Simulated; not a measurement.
# The interstitial Li_i (void) in SiO2 (P3_121) at charge +1, part 2 of 2

Wanted: the geometry of Li_i (void) at charge +1 in SiO2 (P3_121), and the states that it brings. We take a cell of 72 host atoms with 1 Li put in.

Plane-wave PAW DFT, r2SCAN; relaxation and single points of a defect supercell at fixed charge in a uniform background.

So far: Starting point; Relaxation, r2SCAN.

**2. Relaxation, r2SCAN (continued)**

Level of this step: plane-wave PAW DFT, r2SCAN; relaxation of all atoms of a defect supercell at fixed charge in a uniform background; PAW set soft_1.

The steps of the relaxation:

| step | energy less that of the first step (eV) | largest force component (eV/Å) |
| --- | --- | --- |
| 1 | 0.0000 | 4.7540 |
| 2 | -2.2123 | 3.1161 |
| 3 | -3.8191 | 0.5365 |
| 4 | -3.9450 | 0.2602 |
| 5 | -3.9939 | 0.1306 |
| 6 | -4.0081 | 0.1010 |
| 7 | -4.0194 | 0.0492 |
| 8 | -4.0367 | 0.1036 |
| 9 | -4.0604 | 0.2437 |
| 10 | -4.0968 | 0.1897 |
| 11 | -4.1377 | 0.1354 |
| 12 | -4.1761 | 0.1548 |
| 13 | -4.2101 | 0.1531 |
| 14 | -4.2606 | 0.1114 |
| 15 | -4.3037 | 0.0996 |
| 16 | -4.3413 | 0.0445 |
| 17 | -4.3445 | 0.0235 |
| 18 | -4.3448 | 0.0195 |

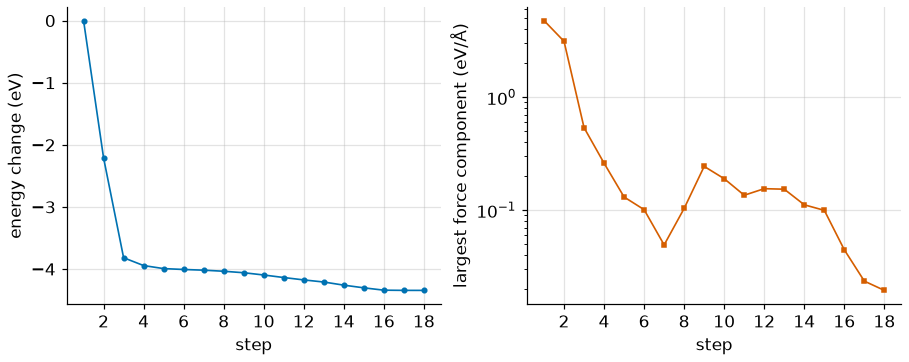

Energy and largest force along the relaxation.

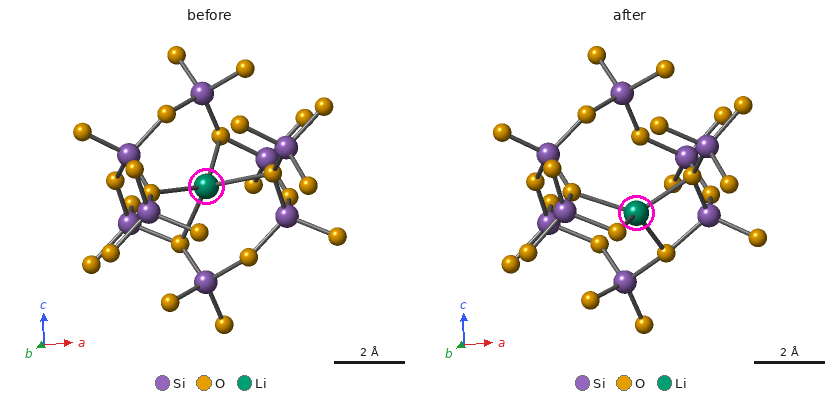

Before and after: the atoms that start within 5 Å of the centre. Li73, which moves most, is ringed if it is among them.

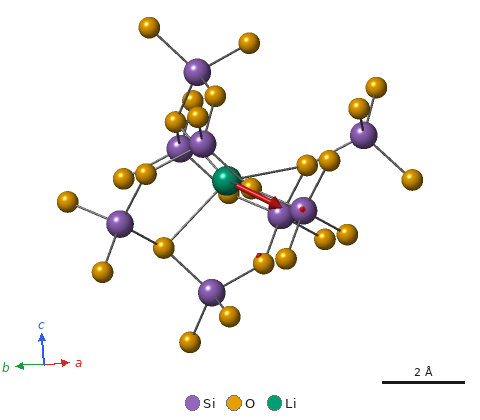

Displacements in the relaxation from the typed sites near the centre, scaled, the mean shift taken out; the longest in the cell stands for 1.85 Å.

The atoms that moved most (Å, from the sites as typed, ahead of the random displacement, the mean shift of all atoms taken out):

| atom | dx | dy | dz | length |
| --- | --- | --- | --- | --- |
| Li73 | 0.899 | -1.358 | -0.884 | 1.853 |
| O13 | -0.066 | 0.006 | 0.111 | 0.130 |
| Si55 | -0.077 | -0.090 | 0.011 | 0.119 |
| Si1 | 0.035 | 0.101 | 0.012 | 0.107 |
| O18 | -0.008 | 0.088 | -0.041 | 0.097 |
| O5 | 0.044 | 0.058 | 0.062 | 0.096 |
| O72 | -0.075 | 0.050 | 0.009 | 0.091 |
| O31 | -0.062 | 0.024 | 0.061 | 0.090 |

The largest force component ends at 0.0195 eV/Å, within the tolerance of 0.02 eV/Å. The energy fell by 4.34 eV, counted from the randomly displaced start.

Neighbours of Li73 at the end:

| atom | distance (Å) |
| --- | --- |
| O59 | 1.951 |
| O72 | 1.952 |
| O7 | 1.975 |
| O13 | 1.976 |
| Si55 | 2.551 |
| Si1 | 2.591 |
| Si3 | 2.932 |
| Si11 | 2.935 |
| O24 | 2.988 |

**3. Single point**

Defect states can disperse in a cell of this size, so the energy is taken again at a 2×2×2 shifted mesh, on the relaxed structure. This run also reports how far each state near the gap is spread.

The sampling is now a 2×2×2 shifted mesh.

qp1.point/input.yaml reads:

```yaml
crystal:
  checkpoint: "../qp1.relax.run"
  host: checkpoint
total_charge: 1
basis:
  ecutwfc: 500
  xc_grid: 2
hamiltonian:
  xc: r2scan
  pseudopotentials: { kind: paw, paw: { folder: soft_1 } }
kpoints:
  mp_grid: { grid: [2, 2, 2], shift: [0.5, 0.5, 0.5] }
scf:
  occupations: { method: fermi_dirac, width: 0.01 }
  max_iter: 100
output:
  forces: true
  eigenvalues: true
  charged_corrections:
    epsilon: [2.49, 2.49, 2.52]
    static_epsilon: [4.64, 4.64, 4.86]
    defect_position: [1.0, 0.173454, 0.083333]
  eigenstates: { localisation: true }
  populations: true
  band_densities: [{ bands: [v1, v1] }, { bands: [c1, c1] }]
  write_density: true
  write_potential: true
  volumetric_format: npy
checkpoint:
  read: "../qp1.relax.run"
  write: "../qp1.point.run"
  compress: false
  write_wavefunctions: false
  write_every: 100000
```

Run with:

```sh
$ dft run input.yaml --threads 4 --pin off --max-ram 7536MiB --backend cpu --events-out ev --progress --plain --runs-dir out
```

Numbers of over 12 decimals in the logs are rounded to 6 here.

The program printed:

```text
[...]
crystal.checkpoint: the structure is that of <dir>, a `relax` run, at its step 18: its result, under r2scan at a charge of 1 e; 73 atoms read, 0 with a starting moment; crystal.structure_sha256 for this input is
[...]
Crystal: 73 atoms, lattice volume = 908.797 Å³
Basis set: ecut = 500 eV, 23025 PW (Γ), exchange–correlation on 144×144×160 points (8 copies of the dense FFT grid, shifted against one another)
Bands: 266, of which v1, the nominal top of the filled ones, is band 193 counted from 1 (192 counted from 0)
Symmetry: 1 space group operations
[...]
k-points: 4 of 8 (time reversal used)
[...]
Stability of the state it starts from, as read at its close in the unpolarized treatment: not read negative (Ritz values of 1 − χ₀K, real part plus size of imaginary part, from 0.96 to 1.2, by its mixing steps under no symmetry)
[...]
SCF iter   4: F=-42934.897403 eV  HF=-42934.897403 eV  |F-HF|=8.34e-9  |Δ(HF+E_count)|=   7.91e-8  Δρ=1.73e-6  dr2=2.59e-8  dr2_τ=1.08e-9  ethr=2.59e-11  ⟨swp⟩=11.8  Hψ=8217  notcnv=0
SCF 1 converged in 4 iterations: F = -42934.897403 eV  dr2 = 2.59e-8
[...]
SCF converged after 4 iterations
Free energy (F): -42934.897403 eV
[...]
Internal energy: -42934.897403 eV  (E = F + TS)
E sigma→0 (E₀):  -42934.897403 eV
Fermi energy:    5.580261 eV
[...]
--- Forces (eV/Å), atoms counted from 1 ---
  atom   1  Si     0.00191851     0.00756449    -0.00412118
  atom   2  Si    -0.00010185     0.00519223     0.01523692
  [... 3 atoms left out ...]
  atom   6  O     -0.00241652     0.00811938    -0.00558261
  atom   7  O     -0.00324918    -0.00324395    -0.00472053
  [... 5 atoms left out ...]
  atom  13  O     -0.00178855    -0.00473699     0.00479577
  [... 25 atoms left out ...]
  atom  39  Si     0.00177503     0.00417040     0.01845687
  [... 3 atoms left out ...]
  atom  43  O     -0.00146541     0.00041987    -0.00498300
  atom  44  O     -0.00166907    -0.00816098    -0.01174820
  [... 9 atoms left out ...]
  atom  54  O     -0.00592078    -0.00002245     0.00595845
  [... 4 atoms left out ...]
  atom  59  O     -0.00129939    -0.00751832    -0.00199023
  [... 13 atoms left out ...]
  atom  73  Li     0.00115812    -0.00056109    -0.00197146
  max |Σ_I F_I| component: 2.22e-3 eV/Å
[...]
F Makov-Payne    = n/a  (the rows are of the electrons' constant alone; dft place-levels tells what screens the charge)
[...]
--- Band table (eV) ---
[...]
[... further k-points left out ...]
--- Löwdin populations: 73 sites ---
  site symbol       q [e]
     0     Si      2.2187
     1     Si      2.1963
  [... 3 atoms left out ...]
     5      O      6.7887
     6      O      6.8309
  [... 5 atoms left out ...]
    12      O      6.8309
  [... 25 atoms left out ...]
    38     Si      2.1995
  [... 3 atoms left out ...]
    42      O      6.7848
    43      O      6.7874
  [... 9 atoms left out ...]
    53      O      6.7868
  [... 4 atoms left out ...]
    58      O      6.8361
  [... 13 atoms left out ...]
    72     Li      2.1456
  spilling = 0.013483 (of n_electrons = 386.000000)
--- Band densities, each state counted as filled ---
  window                                       electrons  max residual (eV)  cut levels
  bands: [v1, v1]                               2.000000             3.3e-9           0
  bands: [c1, c1]                               2.000000             6.4e-5           0
```

Wall time 44 s (4 threads of Intel Xeon 6975P-C (Granite Rapids), shared host); peak memory 5.4 GiB; 2.8 min of CPU time.

The column dr2 measures how far the density is from self-consistency, as an energy; F and HF (Harris–Foulkes) agree once it is small.

Under r2SCAN at a 2×2×2 shifted mesh the largest force component on this structure is 0.02 eV/Å.

From eigenstates.tsv, first k-point; energies on the run's zero. The participation number counts the atoms that a state is spread over, of 73; bands count from 0.

| spin | band | energy (eV) | occupation | participation | largest share on | share |
| --- | --- | --- | --- | --- | --- | --- |
| both | 187 | 1.962 | 2.00 | 42.4 | O41 | 0.04 |
| both | 188 | 1.987 | 2.00 | 41.5 | O27 | 0.05 |
| both | 189 | 2.053 | 2.00 | 28.0 | O68 | 0.08 |
| both | 190 | 2.065 | 2.00 | 33.8 | O22 | 0.06 |
| both | 191 | 2.080 | 2.00 | 32.0 | O4 | 0.06 |
| both | 192 | 2.097 | 2.00 | 31.1 | O4 | 0.06 |
| both | 193 | 9.472 | 0.00 | 65.7 | O7 | 0.02 |
| both | 194 | 10.138 | 0.00 | 51.5 | O67 | 0.04 |
| both | 195 | 10.223 | 0.00 | 56.3 | O31 | 0.04 |
| both | 196 | 10.409 | 0.00 | 65.3 | O32 | 0.03 |
| both | 197 | 10.920 | 0.00 | 56.8 | O70 | 0.03 |

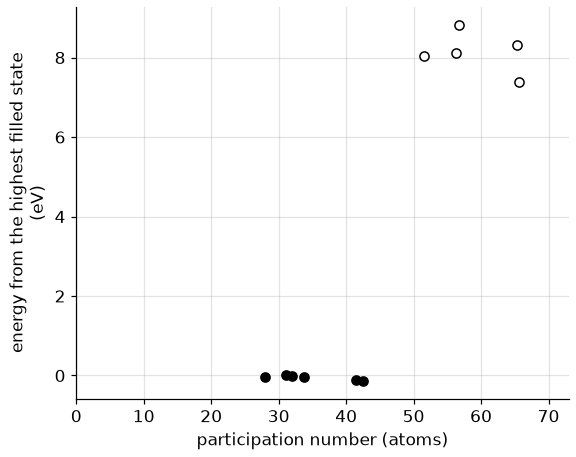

States next to the filling edge at the first k-point: energy against spread. Filled marks are occupied, open marks empty.

Under r2SCAN at the first k-point of a 2×2×2 shifted mesh, the highest filled state is spread over 31 of 73 atoms, and the lowest empty one, 7.37 eV above it, is spread over 66 of 73 atoms.

Löwdin populations of the atoms near the centre, and their excess over far atoms of the same element, which can also hold differences between inequivalent host sites (the log counts sites from 0):

| atom | distance from the centre (Å) | electrons | excess |
| --- | --- | --- | --- |
| Li73 | 1.86 | 2.146 | - |
| O6 | 2.24 | 6.789 | 0.002 |
| O13 | 2.26 | 6.831 | 0.044 |
| O7 | 2.27 | 6.831 | 0.044 |
| O59 | 2.27 | 6.836 | 0.049 |
| O54 | 2.31 | 6.787 | 0.000 |
| O44 | 2.38 | 6.787 | 0.001 |
| Si39 | 2.49 | 2.200 | 0.007 |

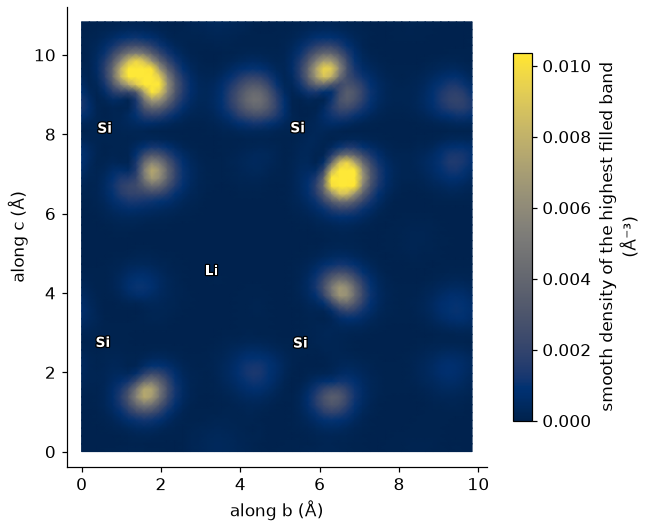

Smooth density of the highest filled band in the bc plane at fractional x = 0.000, through the centre, with atoms of Si and Li within 0.45 Å of it.

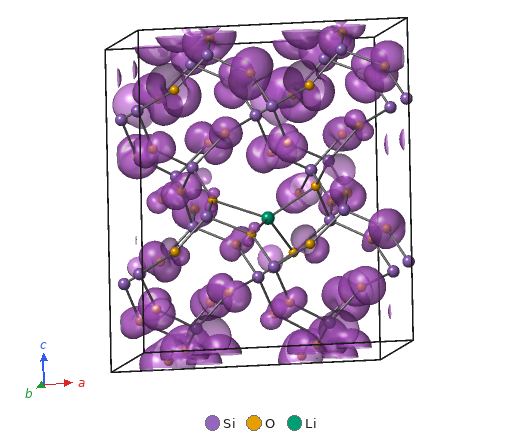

Surface of smooth density of the highest filled band = 0.007 Å⁻³, which holds about 70 % of the integral of its size.

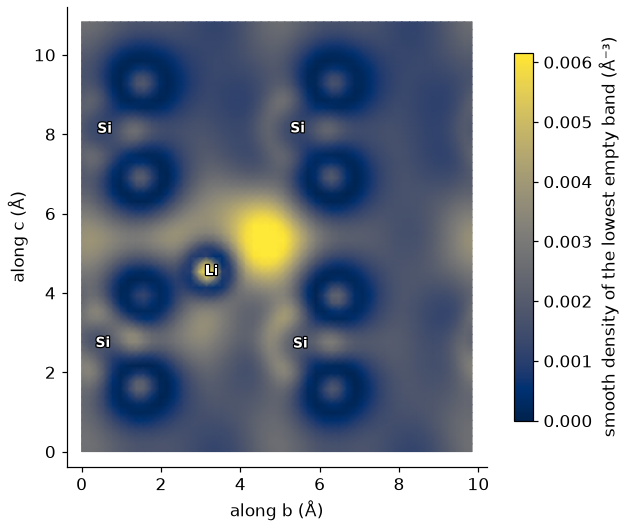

Smooth density of the lowest empty band in the bc plane at fractional x = 0.000, through the centre, with atoms of Si and Li within 0.45 Å of it.

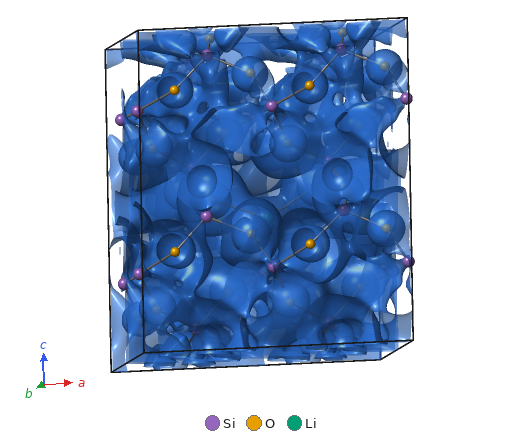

Surface of smooth density of the lowest empty band = 0.002 Å⁻³, which holds about 70 % of the integral of its size.

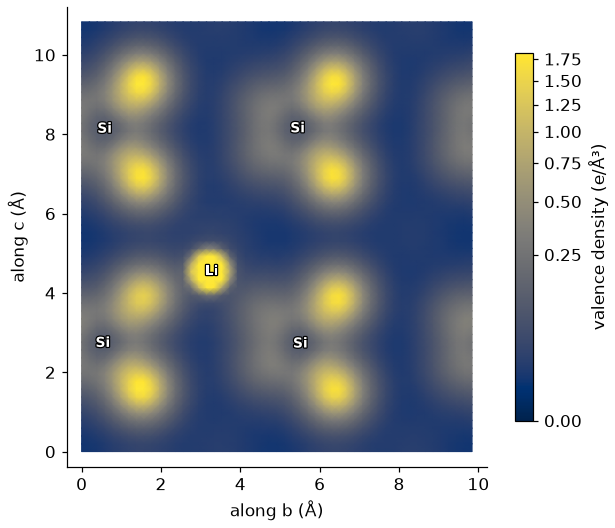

Valence density in the bc plane at fractional x = 0.000, through the centre, with atoms of Si and Li within 0.45 Å of it. It is the smooth field of the valence electrons, not physical close to the nuclei. The colour scale is stretched toward low values.

From the caveats of place-levels on the r2SCAN run of this state at a 2×2×2 shifted mesh, each cut to its opening words:

- charge +1: it parts from the run at its places by a charge that spreads by about 3.4 Å along one vector (1.5 Å or more is wide), by its potential at epsilon [2.49, 2.49, [...]
- charge +1: its displacements don't fall off away from the defect: farther atoms stand 0.049 Å off the host's places

**4. Summary of results**

```yaml
charge: +1
total_moment: none, the run has no spin polarisation
energy_gained_in_the_first_finished_relaxation_of_this_state_as_set_up: 4.34 eV, from the start as set up
largest_displacement_from_the_places_given_at_the_start: 1.85 Å
neighbours_of_li73: O 1.95, O 1.95, O 1.97, O 1.98, Si 2.55, Si 2.59 Å
highest_filled_state_at_the_first_k_point: spread over 31 of 73 atoms
lowest_empty_state_at_the_first_k_point: 7.37 eV above it, spread over 66 of 73 atoms
```

At charge +1 the cell relaxes by 4.34 eV from its start (a figure that depends in part on that start) in its first finished relaxation; after the last one (r2SCAN) atoms stand up to 1.85 Å from the places given at the start; at the first k-point the highest filled state is spread over 31 of 73 atoms and the lowest empty one lies 7.37 eV above it. place-levels (r2SCAN) holds charge +1 at 0 μB, and puts (+1/0) at 6.65 eV (with band filling) above the valence top, with a gap of 6.60 eV. The energy fell by 4.345 eV from the randomly displaced start; against the sites as typed, Li73 ends farthest off, by 1.85 Å, once the mean shift is taken out. Li73 ends 1.86 Å from where it was put, so the defect's name tells the start alone. Against a neutral run at the same places, place-levels reads the difference in charge as wide (3.43 Å where it is widest against the cell, wide from 1.48 Å); the carrier so read can be that of either run. What this leaves open: r2SCAN makes the gap too small and tends to spread out bound carriers.

[Logs are printed without paths, hosts, clocks, repeated set-up lines and the standing remarks that a program may print on its own settings, such as how far it seeks lower states.]

[Hosts, paths, dates, database ids (printed as entryN), source tags and the programs' standing remarks are cut or masked in the printed files.]

[A defect's name tells the site on which it was built; relaxed atoms can leave that site.]

[For some hosts the program warned that the k-mesh of the response run may be too coarse for force constants and the static dielectric constant; such warnings are not shown here.]
